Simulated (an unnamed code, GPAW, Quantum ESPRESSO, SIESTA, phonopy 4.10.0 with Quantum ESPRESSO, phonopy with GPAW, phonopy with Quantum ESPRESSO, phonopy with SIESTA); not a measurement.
**GaN (P6_3mc): zone-centre modes from displaced atoms**

Is this structure of GaN (P6_3mc) stable at the zone centre, and do the programs agree?

Method: DFT LDA, scalar-relativistic, plane waves, JTH PAW pseudopotentials (first level), in Quantum ESPRESSO 7.5.

The database entry behind the starting cell differs from later determinations by our own check (about 0.3 % short, ideal inner coordinate), so it need not match the best structure at ambient conditions.

## (1) Starting point

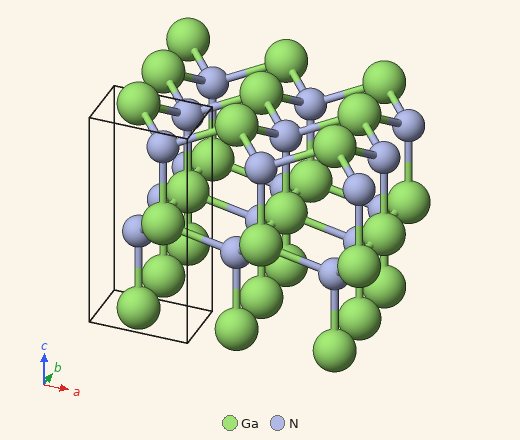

Start, viewed slightly off an axis; gallium green, nitrogen light blue. 3×3×1 cells are drawn. Some periodic images of atoms are drawn too.

## (2) A probe with smearing

A cheap run with smearing and empty bands tells whether the crystal has a gap, which sets the smearing width and the k meshes later on.

This step: DFT LDA, scalar-relativistic, plane waves, PAW; PAW set soft_1 (unnamed code).

File input.yaml:

```yaml
crystal:
  lattice:
    - [3.18, 0.0, 0.0]
    - [-1.59, 2.753960784, 0.0]
    - [0.0, 0.0, 5.166]
  atoms:
    - { symbol: Ga, position: [0.3333333333, 0.6666666667, 0.0] }
    - { symbol: Ga, position: [0.6666666667, 0.3333333333, 0.5] }
    - { symbol: "N", position: [0.3333333333, 0.6666666667, 0.375] }
    - { symbol: "N", position: [0.6666666667, 0.3333333333, 0.875] }
kpoints:
  mp_grid: { grid: [6, 6, 4] }
hamiltonian:
  xc: lda
  pseudopotentials: { kind: paw, paw: { folder: soft_1 }, xc_functional: pbe }
scf:
  occupations: { method: gaussian, width: 0.1 }
output:
  forces: true
  stress: true
  eigenvalues: true
```

Command:

```
> dft run input.yaml --threads 4 --pin off --max-ram 9216MiB --backend cpu --events-out ev --progress --plain --runs-dir out
```

Numbers of over 12 decimals in the logs are rounded to 6 here.

What it wrote:

```text
Engine: dft, aarch64-unknown-linux-gnu
Pseudopotentials: kind: paw
Pseudopotential: Ga, paw, valence charge 13, recommended cutoff 420 eV (normal), soft_1/Ga.paw
Pseudopotential: N, paw, valence charge 5, recommended cutoff 420 eV (normal), soft_1/N.paw
Functional definition: SPW92
  exchange = slater_x
  correlation = pw_c
Crystal: 4 atoms, lattice volume = 45.242 Å³
Basis set: ecut = 420 eV, 881 PW (Γ)
Bands: 22, of which v1, the nominal top of the filled ones, is band 18 counted from 1 (17 counted from 0)
Symmetry: 12 space group operations
Space group: P63mc (ITA 186), of the structure as read, at distance tolerance 3.6e-5 Å
k-points: 21 of 144 (time reversal used)
Non-local potential: Ga, projectors of the file, l = 0: 2, l = 1: 2, l = 2: 3, l = 3: 1
Non-local potential: N, projectors of the file, l = 0: 2, l = 1: 2, l = 2: 1
[...]
E_smearing   = -0.000000  (= −TS)
  E_closure    = -0.000000  (closes the sum)
  Σ components = -8164.176763   (vs F -8164.176763, Δ=0.00e0)
--- Forces (eV/Å), atoms counted from 1 ---
  atom   1  Ga    -0.00000000    -0.00000000    -0.12574712
  atom   2  Ga     0.00000000     0.00000000    -0.12574712
  atom   3  N      0.00000000     0.00000000     0.12574716
  atom   4  N      0.00000000    -0.00000000     0.12574716
  max |Σ_I F_I| component: 7.25e-8 eV/Å
--- Stress (GPa, compression-positive) ---
       -5.186287      -0.000000      -0.000000
        0.000000      -5.186287       0.000000
       -0.000000       0.000000      -3.117373
  P = ⅓ Tr σ = -4.4966 GPa (-44.966 kbar)
--- Band table (eV; the first three rows and the last of 21) ---
  k-point 0: bands = [... 14 lower, 8.3972, 9.4082, 9.4719, 9.4719, 11.4475, 13.6672, 18.5735, 19.2163]
  k-point 1: bands = [... 14 lower, 8.5470, 8.5470, 9.3072, 9.3072, 12.6089, 13.7813, 18.1842, 18.9182]
  k-point 2: bands = [... 14 lower, 8.9200, 8.9200, 8.9200, 8.9200, 13.7026, 13.7026, 17.8467, 17.8467]
  k-point 20: bands = [... 14 lower, 5.1892, 5.1892, 7.9466, 7.9466, 15.8485, 15.8485, 16.6585, 16.6585]
[key lines of the parts left out:]
SCF converged after 9 iterations
Free energy (F): -8164.176763 eV
Fermi energy:    10.461448 eV
```

It took 1.3 s on 4 threads of Arm Neoverse V2, shared host; peak memory 0.31 GiB; 2.8 s of CPU time.

Worked out from the results:

| Item | Value |
| --- | --- |
| pressure | -4.497 GPa |
| gap on the k-mesh | 1.976 eV |
| volume per atom | 11.31 Å³ |

A gap of 2.0 eV opens on this mesh, so the crystal is taken as an insulator; the start stands at -4.5 GPa.

## (3) The level's own cell, Quantum ESPRESSO LDA

A level has its own equilibrium cell, which is sought here; levels that aren't relaxed below take the first one's cell. Plane waves with JTH PAW potentials: the basis doesn't move with the atoms and converges with the cutoff.

This step: DFT LDA, scalar-relativistic, plane waves, JTH PAW pseudopotentials (Quantum ESPRESSO 7.5).

File relax.py:

```python
import os
import numpy as np
from ase.io import read, write
from ase.calculators.espresso import Espresso, EspressoProfile
from ase.constraints import FixSymmetry
from ase.optimize import BFGS
from ase.filters import FrechetCellFilter

def calculator(label):
    return Espresso(profile=EspressoProfile(command='mpirun -n 4 pw.x -nk 4', pseudo_dir=os.path.abspath('pseudo')), directory=label,
                    pseudopotentials={'Ga': 'Ga.upf', 'N': 'N.upf'}, kpts=(9, 9, 6),
                    input_data=dict(ecutwfc=68.0, ecutrho=340.0, occupations='smearing', smearing='gaussian', degauss=0.002, conv_thr=1e-10,
                                    mixing_beta=0.7, electron_maxstep=200, tprnfor=True, tstress=True))

atoms = read('POSCAR')
atoms.set_constraint(FixSymmetry(atoms, symprec=1e-3))
atoms.calc = calculator('relax')
opt = BFGS(FrechetCellFilter(atoms), trajectory='relax.traj')
if not opt.run(fmax=0.002, steps=80):
    raise RuntimeError('relaxation not converged')
print('cell', atoms.cell.cellpar().round(4), 'volume per atom', round(atoms.get_volume() / len(atoms), 4))
```

File POSCAR:

```
Ga N 
 1.0000000000000000
     3.1800000000000002    0.0000000000000000    0.0000000000000000
    -1.5900000000000001    2.7539607840000002    0.0000000000000000
     0.0000000000000000    0.0000000000000000    5.1660000000000004
 Ga  N  
   2   2
Direct
  0.3333333332999999  0.6666666666999999  0.0000000000000000
  0.6666666667000001  0.3333333333000000  0.5000000000000000
  0.3333333332999999  0.6666666666999999  0.3750000000000000
  0.6666666667000001  0.3333333333000000  0.8750000000000001
```

Command:

```
> python relax.py
```

What it wrote:

```text
[banners, grids, parts of the stress and lines that vanish by symmetry left out]
[clock times left out]
Step          Energy          fmax
BFGS:    0    -8160.769127        0.363186
BFGS:    1    -8160.773724        0.305451
BFGS:    2    -8160.782815        0.098037
BFGS:    3    -8160.783304        0.073246
[...]
BFGS:    7    -8160.783750        0.003923
BFGS:    8    -8160.783759        0.000835
cell [  3.1519   3.1519   5.1391  90.      90.     120.    ] volume per atom 11.0539
```

The steps of the relaxation:

```csv
step,energy less that of the first step (eV),largest force (eV/Å),volume (Å³)
1,0.0000,0.1258,45.24
2,-0.0046,0.0769,45.09
3,-0.0137,0.0985,44.37
4,-0.0142,0.0736,44.32
5,-0.0146,0.0002,44.21
6,-0.0146,0.0017,44.21
7,-0.0146,0.0060,44.21
8,-0.0146,0.0039,44.21
9,-0.0146,0.0008,44.22
```

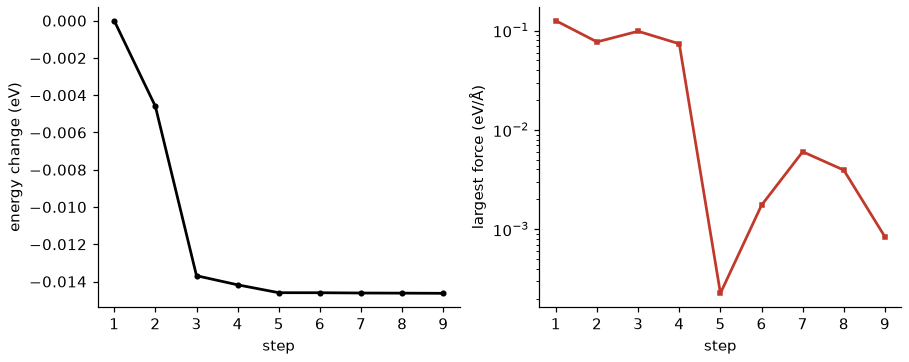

Energy and largest force along the relaxation.

```csv
"conventional cell, symmetrised",before,after,change
a (Å),3.180,3.152,-0.9 %
b (Å),3.180,3.152,-0.9 %
c (Å),5.166,5.139,-0.5 %
volume (Å³/atom),11.31,11.05,-2.3 %
```

Final coordinates:

```
Ga N
1.0
     3.15194    0.00000    0.00000
    -1.57597    2.72966    0.00000
     0.00000    0.00000    5.13910
Ga N
2 2
Direct
  0.33333 0.66667 0.99931
  0.66667 0.33333 0.49931
  0.33333 0.66667 0.37569
  0.66667 0.33333 0.87569
```

Numbers from this step:

| Property | Result |
| --- | --- |
| volume per atom | 11.05 Å³ |

The cutoff is raised for this step, since the stress converges more slowly than the forces and a low one would shrink the cell.

## (4) Forces on displaced atoms, Quantum ESPRESSO LDA (own cell)

At the zone centre all cells move alike, so single atoms of the unit cell are moved, by 0.02 Å along the few directions that symmetry leaves unlike.

File forces.py:

```python
import os
import numpy as np
from ase.io import read, write
from ase.calculators.espresso import Espresso, EspressoProfile
from glob import glob

def calculator(label):
    return Espresso(profile=EspressoProfile(command='mpirun -n 4 pw.x -nk 4', pseudo_dir=os.path.abspath('pseudo')), directory=label,
                    pseudopotentials={'Ga': 'Ga.upf', 'N': 'N.upf'}, kpts=(9, 9, 6),
                    input_data=dict(ecutwfc=50.0, ecutrho=250.0, occupations='smearing', smearing='gaussian', degauss=0.002, conv_thr=1e-10,
                                    mixing_beta=0.7, electron_maxstep=200, tprnfor=True, tstress=False))

forces = []
for name in sorted(glob('POSCAR-*')):
    atoms = read(name, format='vasp')
    atoms.calc = calculator(name.replace('POSCAR', 'disp'))
    forces.append(atoms.get_forces())
    print(name, 'energy', round(atoms.get_potential_energy(), 6), 'eV  largest force', round(float(abs(forces[-1]).max()), 5), 'eV/A', flush=True)
np.save('forces.npy', np.array(forces))
```

File POSCAR:

```
Ga N 
 1.0000000000000000
     3.1519407976763700    0.0000000000000000    0.0000000000000000
    -1.5759703988381850    2.7296608020123241    0.0000000000000000
     0.0000000000000000    0.0000000000000000    5.1390982000000003
 Ga  N  
   2   2
Direct
  0.3333333333333333  0.6666666666666666 -0.0006948000000000
  0.6666666666666666  0.3333333333333333  0.4993052000000000
  0.3333333333333333  0.6666666666666666  0.3756948000000000
  0.6666666666666666  0.3333333333333333  0.8756948000000000
```

File displace.py:

```python
import phonopy
from phonopy.interface.calculator import read_crystal_structure, write_supercells_with_displacements

cell, info = read_crystal_structure('POSCAR', interface_mode='vasp')
ph = phonopy.Phonopy(cell, supercell_matrix=[1, 1, 1], primitive_matrix='P')
ph.generate_displacements(distance=0.02)
write_supercells_with_displacements('vasp', ph.supercell, ph.supercells_with_displacements)
ph.save('phonopy_disp.yaml')
print(len(ph.supercells_with_displacements), 'displaced supercells of', len(ph.supercell), 'atoms')
```

Command:

```
> python displace.py
> python forces.py
```

What it wrote:

```text
POSCAR-001 energy -8160.761985 eV  largest force 0.36495 eV/A
POSCAR-002 energy -8160.762022 eV  largest force 0.34784 eV/A
POSCAR-003 energy -8160.762308 eV  largest force 0.3134 eV/A
POSCAR-004 energy -8160.762281 eV  largest force 0.32818 eV/A
```

The largest force components lie between 0.31 and 0.36 eV/Å. The forces are taken at 50 Ry, well under the cutoff of the relaxation, so they carry a larger basis error.

## (5) Force constants by phonopy, Quantum ESPRESSO LDA (own cell)

Forces over shifts give the constants, symmetry fills in the rest, and the drift of the forces is removed so that the acoustic modes vanish at Γ.

File phonons.py:

```python
import numpy as np
import phonopy

ph = phonopy.load('phonopy_disp.yaml', produce_fc=False, is_nac=False)
f = np.load('forces.npy')
ph.forces = f - f.mean(axis=1, keepdims=True)
ph.produce_force_constants()
ph.symmetrize_force_constants()
ph.run_qpoints([[0, 0, 0]])
print('THz', np.round(ph.qpoints.frequencies[0], 3))
ph.set_irreps([0, 0, 0], degeneracy_tolerance=0.05)
ph.show_irreps()
```

Command:

```
> python phonons.py
```

What it wrote:

```text
THz [-0.    -0.     0.     4.181  4.181 10.096 16.165 16.818 16.818 17.107
 17.107 20.975]

-------------------------------
  Irreducible representations
-------------------------------
q-point: [0. 0. 0.]
Point group: 6mm
Point group at q-point: 6mm

Original rotation matrices:

     1         2         3         4         5         6
 --------  --------  --------  --------  --------  --------
  1  0  0   1 -1  0   0 -1  0  -1  0  0  -1  1  0   0  1  0
  0  1  0   1  0  0   1 -1  0   0 -1  0  -1  0  0  -1  1  0
  0  0  1   0  0  1   0  0  1   0  0  1   0  0  1   0  0  1

     7         8         9        10        11        12
 --------  --------  --------  --------  --------  --------
  0  1  0   1  0  0   1 -1  0   0 -1  0  -1  0  0  -1  1  0
  1  0  0   1 -1  0   0 -1  0  -1  0  0  -1  1  0   0  1  0
  0  0  1   0  0  1   0  0  1   0  0  1   0  0  1   0  0  1

Transformation matrix:

 1.000 -0.000  0.000
 0.000  1.000  0.000
 0.000  0.000  1.000

Rotation matrices after transformation matrix:

     E        C6        C3        C2        C3        C6
 --------  --------  --------  --------  --------  --------
  1  0  0   1 -1  0   0 -1  0  -1  0  0  -1  1  0   0  1  0
  0  1  0   1  0  0   1 -1  0   0 -1  0  -1  0  0  -1  1  0
  0  0  1   0  0  1   0  0  1   0  0  1   0  0  1   0  0  1

    sgd       sgv       sgd       sgv       sgd       sgv
 --------  --------  --------  --------  --------  --------
  0  1  0   1  0  0   1 -1  0   0 -1  0  -1  0  0  -1  1  0
  1  0  0   1 -1  0   0 -1  0  -1  0  0  -1  1  0   0  1  0
  0  0  1   0  0  1   0  0  1   0  0  1   0  0  1   0  0  1

Character table:

  1 (  -0.000): Not found. Try adjusting tolerance value in IRREPS.
    ( 3,   0.0) ( 2,   0.0) ( 0,   0.0) ( 1, 180.0) ( 0,   0.0) ( 2,   0.0)
    ( 1,   0.0) ( 1,   0.0) ( 1,   0.0) ( 1,   0.0) ( 1,   0.0) ( 1,   0.0)

  4 (   4.181): E2
    ( 2,   0.0) ( 1, 180.0) ( 1, 180.0) ( 2,   0.0) ( 1, 180.0) ( 1, 180.0)
    ( 0,   0.0) ( 0,   0.0) ( 0,   0.0) ( 0,   0.0) ( 0,   0.0) ( 0,   0.0)

  6 (  10.096): B1
    ( 1,   0.0) ( 1, 180.0) ( 1,   0.0) ( 1, 180.0) ( 1,   0.0) ( 1, 180.0)
    ( 1, 180.0) ( 1,   0.0) ( 1, 180.0) ( 1,   0.0) ( 1, 180.0) ( 1,   0.0)

  7 (  16.165): A1
    ( 1,   0.0) ( 1,   0.0) ( 1,   0.0) ( 1,   0.0) ( 1,   0.0) ( 1,   0.0)
    ( 1,   0.0) ( 1,   0.0) ( 1,   0.0) ( 1,   0.0) ( 1,   0.0) ( 1,   0.0)

  8 (  16.818): E1
    ( 2,   0.0) ( 1,   0.0) ( 1, 180.0) ( 2, 180.0) ( 1, 180.0) ( 1,   0.0)
    ( 0,   0.0) ( 0,   0.0) ( 0,   0.0) ( 0,   0.0) ( 0,   0.0) ( 0,   0.0)

 10 (  17.107): E2
    ( 2,   0.0) ( 1, 180.0) ( 1, 180.0) ( 2,   0.0) ( 1, 180.0) ( 1, 180.0)
    ( 0,   0.0) ( 0,   0.0) ( 0,   0.0) ( 0,   0.0) ( 0,   0.0) ( 0,   0.0)

 12 (  20.975): B1
    ( 1,   0.0) ( 1, 180.0) ( 1,   0.0) ( 1, 180.0) ( 1,   0.0) ( 1, 180.0)
    ( 1, 180.0) ( 1,   0.0) ( 1, 180.0) ( 1,   0.0) ( 1, 180.0) ( 1,   0.0)
```

Numbers from this step:

| Item | Value |
| --- | --- |
| highest optical zone-centre mode (no LO-TO term) | 699.6 cm⁻¹ |
| lowest optical zone-centre mode | 139.5 cm⁻¹ |

No LO-TO term; unit eigenvectors of the mass-weighted matrix. The modes at Γ (shares of kinetic energy by element, %):

```csv
mode,frequency (cm⁻¹),Ga %,N %
1,0.0,83,17
2,0.0,83,17
3,0.0,83,17
4,139.5,88,12
5,139.5,88,12
6,336.8,100,0
7,539.2,17,83
8,561.0,17,83
9,561.0,17,83
10,570.6,12,88
11,570.6,12,88
12,699.6,0,100
```

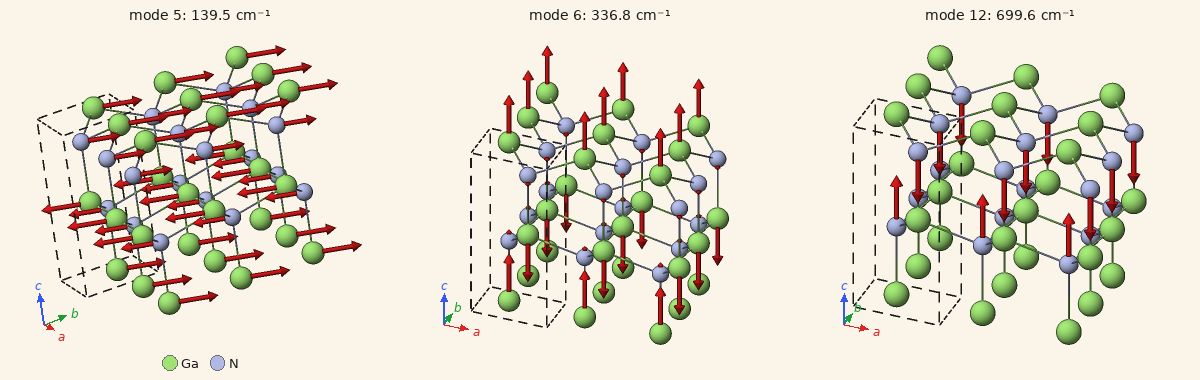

Displacement patterns of modes 5, 6 and 12 at Γ; arrows are exaggerated. 3×3×1 cells are drawn. Some periodic images of atoms are drawn too.

The lowest optical mode at Γ lies at 139 cm⁻¹.

## (6) Relaxing the cell, GPAW LDA

A level has its own equilibrium cell, which is sought here; levels that aren't relaxed below take the first one's cell. Plane waves don't move with the atoms and converge with the cutoff; the PAW setups add fixed atomic parts.

This step: DFT LDA, scalar-relativistic, plane waves, GPAW PAW setups (GPAW 26.7.0).

File relax.py:

```python
import os
import numpy as np
from ase.io import read, write
from gpaw import GPAW, PW, FermiDirac
from ase.constraints import FixSymmetry
from ase.optimize import BFGS
from ase.filters import FrechetCellFilter

def calculator(label):
    return GPAW(mode=PW(850), xc='LDA', kpts={'size': (9, 9, 6), 'gamma': True}, occupations=FermiDirac(0.01),
                convergence={'forces': 1e-4, 'density': 1e-7}, maxiter=200, txt=label + '.txt')

atoms = read('POSCAR')
atoms.set_constraint(FixSymmetry(atoms, symprec=1e-3))
atoms.calc = calculator('relax')
opt = BFGS(FrechetCellFilter(atoms), trajectory='relax.traj')
if not opt.run(fmax=0.002, steps=80):
    raise RuntimeError('relaxation not converged')
print('cell', atoms.cell.cellpar().round(4), 'volume per atom', round(atoms.get_volume() / len(atoms), 4))
```

POSCAR is that of step 4.

Command:

```
> mpirun -n 4 gpaw python relax.py
```

What it wrote:

```text
[clock times left out]
Step          Energy          fmax
BFGS:    0      -27.749833        0.652886
BFGS:    1      -27.766332        0.534394
BFGS:    2      -27.802258        0.028787
BFGS:    3      -27.802475        0.009137
BFGS:    4      -27.802494        0.011896
BFGS:    5      -27.802513        0.013850
BFGS:    6      -27.802519        0.011562
BFGS:    7      -27.802519        0.005496
BFGS:    8      -27.802518        0.002548
BFGS:    9      -27.802518        0.000372
cell [  3.1955   3.1955   5.1997  90.      90.     120.    ] volume per atom 11.4958
cell [  3.1955   3.1955   5.1997  90.      90.     120.    ] volume per atom 11.4958
cell [  3.1955   3.1955   5.1997  90.      90.     120.    ] volume per atom 11.4958
cell [  3.1955   3.1955   5.1997  90.      90.     120.    ] volume per atom 11.4958
```

The steps of the relaxation:

```csv
step,energy less that of the first step (eV),largest force (eV/Å),volume (Å³)
1,0.0000,0.0043,44.22
2,-0.0165,0.0024,44.52
3,-0.0524,0.0141,45.91
4,-0.0526,0.0092,45.98
5,-0.0527,0.0058,45.99
6,-0.0527,0.0030,45.99
7,-0.0527,0.0058,45.99
8,-0.0527,0.0060,45.98
9,-0.0527,0.0030,45.98
10,-0.0527,0.0009,45.98
```

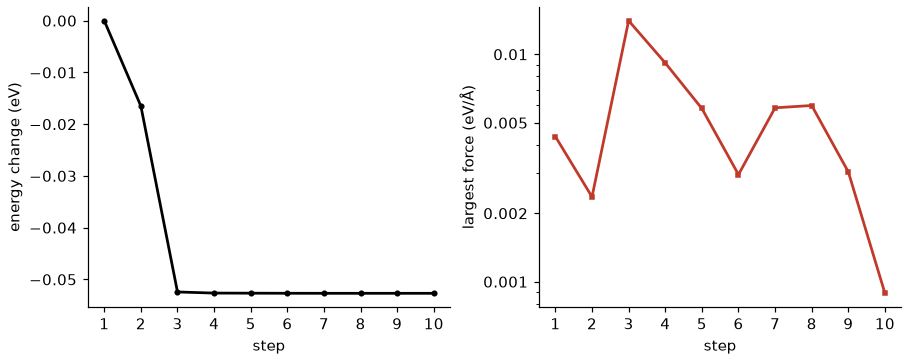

Energy and largest force along the relaxation.

```csv
"conventional cell, symmetrised",before,after,change
a (Å),3.152,3.196,+1.4 %
b (Å),3.152,3.196,+1.4 %
c (Å),5.139,5.200,+1.2 %
volume (Å³/atom),11.05,11.50,+4.0 %
```

The relaxed structure:

```xyz
4
Lattice="3.1955 0.0000 0.0000 -1.5978 2.7674 0.0000 0.0000 0.0000 5.1997" Properties=species:S:1:pos:R:3 pbc="T T T"
Ga    0.0000    1.8450   -0.0047
Ga    1.5978    0.9225    2.5951
N     0.0000    1.8450    1.9546
N     1.5978    0.9225    4.5545
```

Worked out from the results:

```yaml
volume_per_atom: 11.50 Å³
```

Its volume is 4.0 % above that of the first level. The cutoff is raised for this step, since the stress converges more slowly than the forces and a low one would shrink the cell.

## (7) Forces on displaced atoms, GPAW LDA (own cell)

File forces.py:

```python
import os
import numpy as np
from ase.io import read, write
from gpaw import GPAW, PW, FermiDirac
from glob import glob
from ase.parallel import parprint, world

def calculator(label):
    return GPAW(mode=PW(650), xc='LDA', kpts={'size': (9, 9, 6), 'gamma': True}, occupations=FermiDirac(0.01),
                convergence={'forces': 1e-4, 'density': 1e-7}, maxiter=200, txt=label + '.txt')

forces = []
for name in sorted(glob('POSCAR-*')):
    atoms = read(name, format='vasp')
    atoms.calc = calculator(name.replace('POSCAR', 'disp'))
    forces.append(atoms.get_forces())
    parprint(name, 'energy', round(atoms.get_potential_energy(), 6), 'eV  largest force', round(float(abs(forces[-1]).max()), 5), 'eV/A', flush=True)
if world.rank == 0:
    np.save('forces.npy', np.array(forces))
```

File POSCAR:

```
Ga N 
 1.0000000000000000
     3.1955471687120998    0.0000000000000000    0.0000000000000000
    -1.5977735843560501    2.7674250270961163    0.0000000000000000
     0.0000000000000000    0.0000000000000000    5.1997055000000003
 Ga  N  
   2   2
Direct
  0.3333333333333333  0.6666666666666666 -0.0009108000000000
  0.6666666666666665  0.3333333333333333  0.4990892000000000
  0.3333333333333333  0.6666666666666666  0.3759108000000000
  0.6666666666666665  0.3333333333333333  0.8759107999999999
```

displace.py is that of step 4.

Command:

```
> python displace.py
> mpirun -n 4 gpaw python forces.py
```

What it wrote:

```text
POSCAR-001 energy -27.618289 eV  largest force 0.39882 eV/A
POSCAR-002 energy -27.618362 eV  largest force 0.37677 eV/A
POSCAR-003 energy -27.618649 eV  largest force 0.34189 eV/A
POSCAR-004 energy -27.618598 eV  largest force 0.36077 eV/A
```

Numbers from this step:

```
net force left over, by displaced cell : 2.60e-4, 2.70e-4, 5.70e-4, 1.00e-4 eV/Å
```

The largest force components lie between 0.34 and 0.40 eV/Å. The forces are taken at 650 eV, well under the cutoff of the relaxation, so they carry a larger basis error.

(Part 1 of 2 ends here.)

[Host names and launcher messages were left out of these logs when they were recorded.]

[Logs are printed without paths, hosts, clocks, repeated set-up lines and the standing remarks that a program may print on its own settings, such as how far it seeks lower states.]

[Hosts, paths, dates, database ids (printed as entryN), source tags and the programs' standing remarks are cut or masked in the printed files.]
